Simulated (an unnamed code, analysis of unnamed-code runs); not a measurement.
# CaC2 (C2/m), nudged elastic band: Li_i hop between interstitial places (q = 0), part 4 of 4

Wanted: path and barrier of a jump of Li in CaC2 (C2/m) at charge 0. The case: Li_i hop between interstitial places, in a cell of 36 host atoms with 1 Li put in.

unnamed code; plane-wave PAW DFT, r2SCAN; nudged elastic band between two relaxed defect structures.

So far: The starting structure; Relaxation of the start point, charge 0; Relaxation of the end point, charge 0; Nudged elastic band, charge 0.

## 4. Nudged elastic band, charge 0 (continued)

Images along the path:

| image | path (Å) | energy (eV) | Li37: x, y, z (Å) |
| --- | --- | --- | --- |
| 0 | 0.000 | 0.0000 | -1.738, -3.788, -4.197 |
| 1 | 0.299 | 0.0836 | -1.887, -3.800, -4.080 |
| 2 | 0.597 | 0.3165 | -2.087, -3.806, -3.932 |
| 3 | 0.896 | 0.5614 | -2.304, -3.810, -3.774 |
| 4 | 1.194 | 0.6672 | -2.521, -3.813, -3.604 |
| 5 | 1.497 | 0.5566 | -2.738, -3.817, -3.427 |
| 6 | 1.800 | 0.3038 | -2.948, -3.823, -3.255 |
| 7 | 2.103 | 0.0803 | -3.121, -3.832, -3.072 |
| 8 | 2.407 | 0.0000 | -3.235, -3.849, -2.921 |

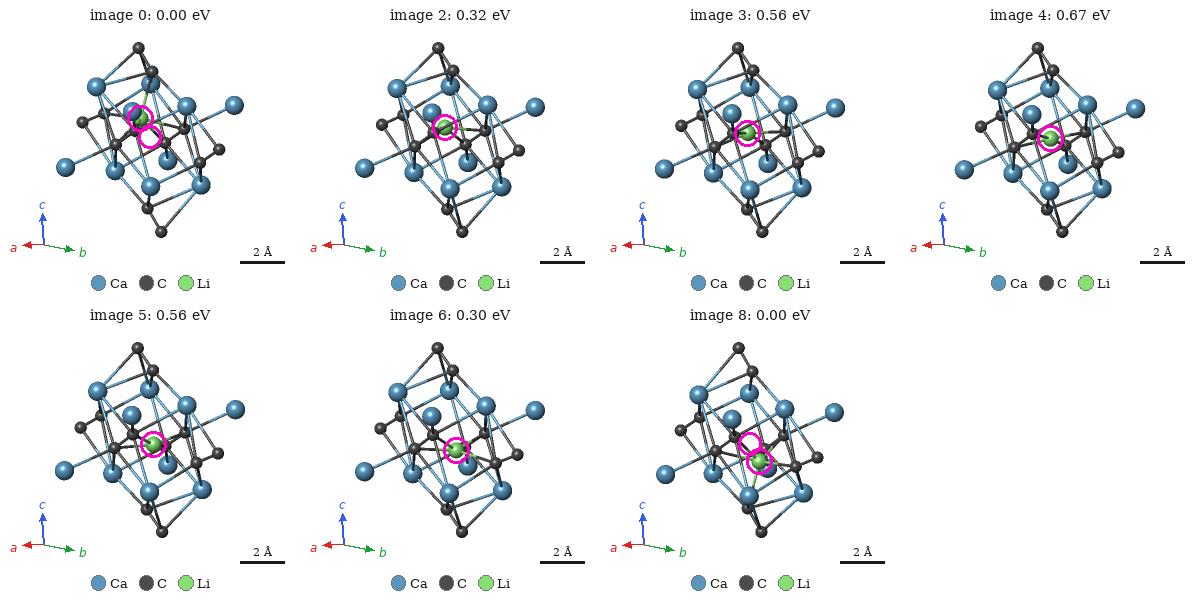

Images along the path; Li37 is ringed. A ring with no atom in it marks the middle of the ideal hop.

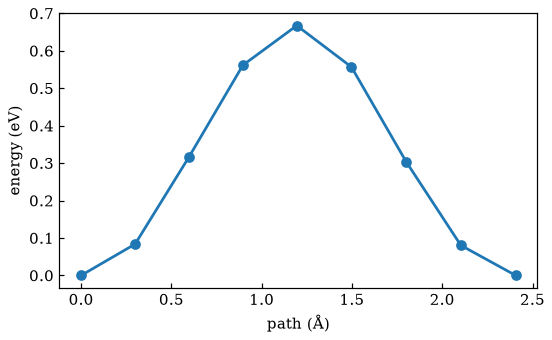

Energy along the path.

Numbers from this step:

* free energy: -28109.2836 eV
* total moment: 1 μB
* integral of the absolute spin density: 1.128 μB
* spin contamination: 0.002237
* barrier forward: 0.6672 eV
* barrier backward: 0.6672 eV
* end less start: 4.98e-5 eV
* hop length: 1.967 Å

Track of the atom that was set to move:

| image | x (Å) | y (Å) | z (Å) | nearest neighbour | distance (Å) |
| --- | --- | --- | --- | --- | --- |
| 0 | -1.738 | -3.788 | -4.197 | C | 2.156 |
| 1 | -1.887 | -3.8 | -4.08 | C | 2.126 |
| 2 | -2.087 | -3.806 | -3.932 | C | 2.068 |
| 3 | -2.304 | -3.81 | -3.774 | C | 2.032 |
| 4 | -2.521 | -3.813 | -3.604 | C | 2.025 |
| 5 | -2.738 | -3.817 | -3.427 | C | 2.046 |
| 6 | -2.948 | -3.823 | -3.255 | C | 2.079 |
| 7 | -3.121 | -3.832 | -3.072 | C | 2.131 |
| 8 | -3.235 | -3.849 | -2.921 | C | 2.155 |

The band met its tolerance of 0.05 eV/Å after 5 iterations, with image 4 on top (the start counts as 0). Li37, which moves farthest between the ends, has 6 C at 2.16 to 2.27 Å nearest at the start and 4 C at 2.03 to 2.07 Å at the top.

## 5. Single point at the start point, PBEsol

Three single points with PBEsol show how much the barrier depends on that choice; lattice and path are kept. The start is shown; top and end are run alike.

This step: plane-wave PAW DFT, PBEsol; single point of a defect supercell on a structure of the r2SCAN path.

File q0_M1.start.pbesol/input.yaml:

```yaml
crystal:
  lattice:
    - [0.0, -11.47202954, 0.0]
    - [-7.16182549, 3.82400985, 0.00052577]
    - [2.16598813, 0.0, -7.07814921]
  atoms:
    - { symbol: Ca, position: [0.06936267, 0.20050455, 0.24589416] }
    - { symbol: Ca, position: [0.2476491, 0.28841105, 0.76063508] }
    - { symbol: C, position: [0.31282666, 0.41464394, 0.42625305] }
[... 9 atom lines left out ...]
    - { symbol: Ca, position: [0.40434674, 0.19252254, 0.20877261] }
[... 1 atom line left out ...]
    - { symbol: C, position: [0.63846208, 0.42056556, 0.44286629] }
    - { symbol: C, position: [0.36480699, 0.11028353, 0.54516657] }
[... 2 atom lines left out ...]
    - { symbol: Ca, position: [0.40900429, 0.70276348, 0.23609256] }
    - { symbol: Ca, position: [0.60131957, 0.82077537, 0.77001829] }
    - { symbol: C, position: [0.64497049, 0.9213815, 0.44443581] }
    - { symbol: C, position: [0.35883343, 0.57497265, 0.55250719] }
    - { symbol: C, position: [0.50051342, 0.5341839, 0.91273985] }
[... 7 atom lines left out ...]
    - { symbol: Ca, position: [0.73326404, 0.70051584, 0.25256495] }
[... 2 atom lines left out ...]
    - { symbol: C, position: [0.68313459, 0.58094995, 0.56907888] }
[... 2 atom lines left out ...]
    - { symbol: Li, position: [0.4709233, 0.42206736, 0.59298583] }
basis:
  ecutwfc: 420
  xc_grid: 2
hamiltonian:
  xc: pbesol
kpoints:
  mp_grid: { grid: [1, 1, 1] }
magnetization:
  spin_polarized: true
  initial_magnetization: 1
  spin_locking: { lock_magnetization: hard }
scf:
  occupations: { method: fixed }
  max_iter: 60
output:
  forces: true
  eigenvalues: true
checkpoint:
  write: "../q0_M1.start.pbesol.run"
  compress: false
  write_wavefunctions: false
  write_every: 100000
```

Command:

```bash
> dft run input.yaml --threads 4 --pin off --max-ram 7536MiB --backend cpu --events-out ev --progress --plain --runs-dir out
```

Numbers of over 12 decimals in the logs are rounded to 6 here.

The log of the run:

```text
[...]
Crystal: 37 atoms, lattice volume = 581.532 Å³
Basis set: ecut = 420 eV, 11381 PW (Γ), exchange–correlation on 160×120×100 points (8 copies of the dense FFT grid, shifted against one another)
Bands: 147, of which v1, the nominal top of the filled ones, is band 110 counted from 1 (109 counted from 0)
Symmetry: 1 space group operations
[...]
k-points: 1
[...]
Starting moments: Σ|m| = 1 μB on 37 of 37 sites
[...]
SCF iter   1: F=—  HF=-27657.130329 eV  |F-HF|=—  |Δ(HF+E_count)|=         —  Δρ=4.14e-2 (↑4.03e-2 ↓4.14e-2)  dr2=3.46e1  dr2_m=3.16e-2  M=1.000 μB ∫|m|=1.016 μB  β_m=0.30  ethr=3.10e-3  ⟨swp⟩=4.0  Hψ=1088  notcnv=0  defer=58
[...]
Internal energy: -27645.529714 eV  (E = F + TS)
E sigma→0 (E₀):  -27645.529714 eV
Fermi energy:    7.107632 (↑ 7.107632, ↓ 4.271128) eV
[...]
--- Forces (eV/Å), atoms counted from 1 ---
  atom   1  Ca    -0.01601918    -0.00049834     0.00451878
  atom   2  Ca     0.02726735     0.02861454    -0.02484327
  atom   3  C      0.51864630    -0.06608190     0.50827129
  [... 9 atoms left out ...]
  atom  13  Ca    -0.00610862     0.01109062     0.00452128
  [... 1 atom left out ...]
  atom  15  C      0.51505903    -0.05406554     0.52116763
  atom  16  C     -0.62984359     0.07798780    -0.37883003
  [... 3 atoms left out ...]
  atom  20  Ca    -0.01733263    -0.01471869     0.03006353
  atom  21  C      0.53517427    -0.04684904     0.51778749
  atom  22  C     -0.50936010     0.02803551    -0.52056599
  atom  23  C     -0.37046159     0.11974188     0.43726012
  [... 10 atoms left out ...]
  atom  34  C     -0.50574022     0.07581692    -0.51310891
  [... 2 atoms left out ...]
  atom  37  Li     0.00135592     0.01076287     0.01190465
  max |Σ_I F_I| component: 5.87e-5 eV/Å
--- Band table (eV) ---
[...]
[key lines of the parts left out:]
SCF converged after 11 iterations
Magnetization: 1.0000 μB (110.0000 up, 109.0000 down)
Free energy (F): -27645.529714 eV
```

It took 6 s on 4 threads of Arm Neoverse V1, shared host; peak memory 0.83 GiB; 23 s of CPU time.

Numbers from this step:

* free energy: -27645.5297 eV
* total moment: 1 μB
* integral of the absolute spin density: 1.076 μB
* spin contamination: 9.08e-4

## 6. Barrier from single points, PBEsol

Analysis of the runs above: barrier from PBEsol single points on the r2SCAN path.

It gives:

```
barrier forward  : 0.6486 eV
barrier backward : 0.6484 eV
end less start   : 2.31e-4 eV
```

This gives 0.649 eV against the band's 0.667 eV.

## 7. Outcome

| Property | Result |
| --- | --- |
| barrier forward | 0.67 eV |
| barrier backward | 0.67 eV |
| end less start | 0.00 eV |
| hop length | 1.97 Å |
| band iterations, as the log counts them | 5 |
| barrier from single points, PBEsol | 0.65 eV |

In words: The top of the band lies 0.67 eV above the start and 0.67 eV above the end, which are alike in energy and neighbours. With an assumed prefactor of 1e13 per second it gives one hop a second along this one path at about 260 K; whether such hops link up through the crystal wasn't checked. At the top Li37 stands 2.03 Å from its nearest C, 0.13 Å closer than at the start. Across functionals on this path (r2SCAN 0.667 and PBEsol 0.649 eV) the forward values spread by 0.019 eV. The order of the top as a saddle was not checked for all atoms, so a bent path could be lower. Limits: sampling at the zone centre alone can move energies of charged and open-shell states by tenths of an eV or more in cells of this size; periodic copies of the defect are only 7.4 Å apart; r2SCAN makes the gap too small and tends to spread out bound carriers.

[Logs are printed without paths, hosts, clocks, repeated set-up lines and the standing remarks that a program may print on its own settings, such as how far it seeks lower states.]

[Hosts, paths, dates, database ids (printed as entryN), source tags and the programs' standing remarks are cut or masked in the printed files.]
